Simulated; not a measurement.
# Rb₂FeF₄: which moments are parallel?

Rb₂FeF₄ in the tetragonal space group I4/mmm. Collinear spins, LDA+U. Red arrows stand for moments up, blue ones for moments down; the arrows' direction in space is only a way to draw them. Other atoms are drawn small. Thin lines mark a cell that repeats in the calculation.

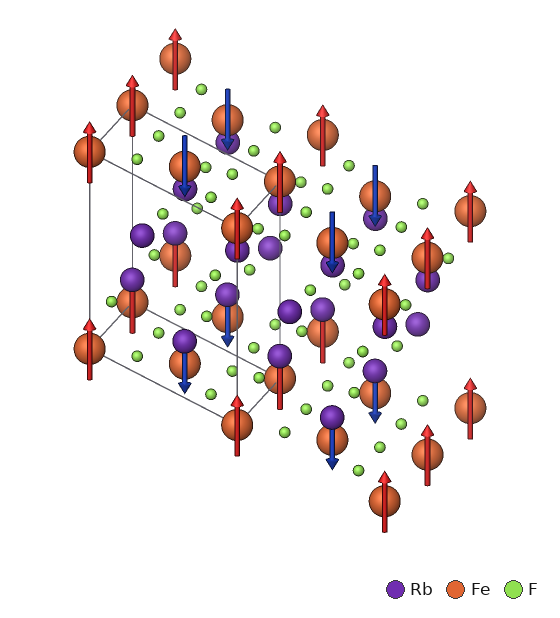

The Fe atoms carry 3.35 μB each, as the program attributes them to the atoms. Counted once each, as many moments point up as down, so the order is antiferromagnetic; the picture shows some atoms more than once. Seen from any one Fe atom, all four Fe at 4.23 Å are antiparallel; all four Fe at 5.98 Å are parallel. Whether this order is the lowest in energy takes runs of other orders to tell.

Cost of the run (SCF, LDA+U, spin-polarised, Rb2FeF4, 14 atoms, k-mesh 8×8×4, cutoff 420 eV): 19 s of wall time on 4 threads of Intel Xeon Platinum 8581C at 2.10GHz (Emerald Rapids), shared host.
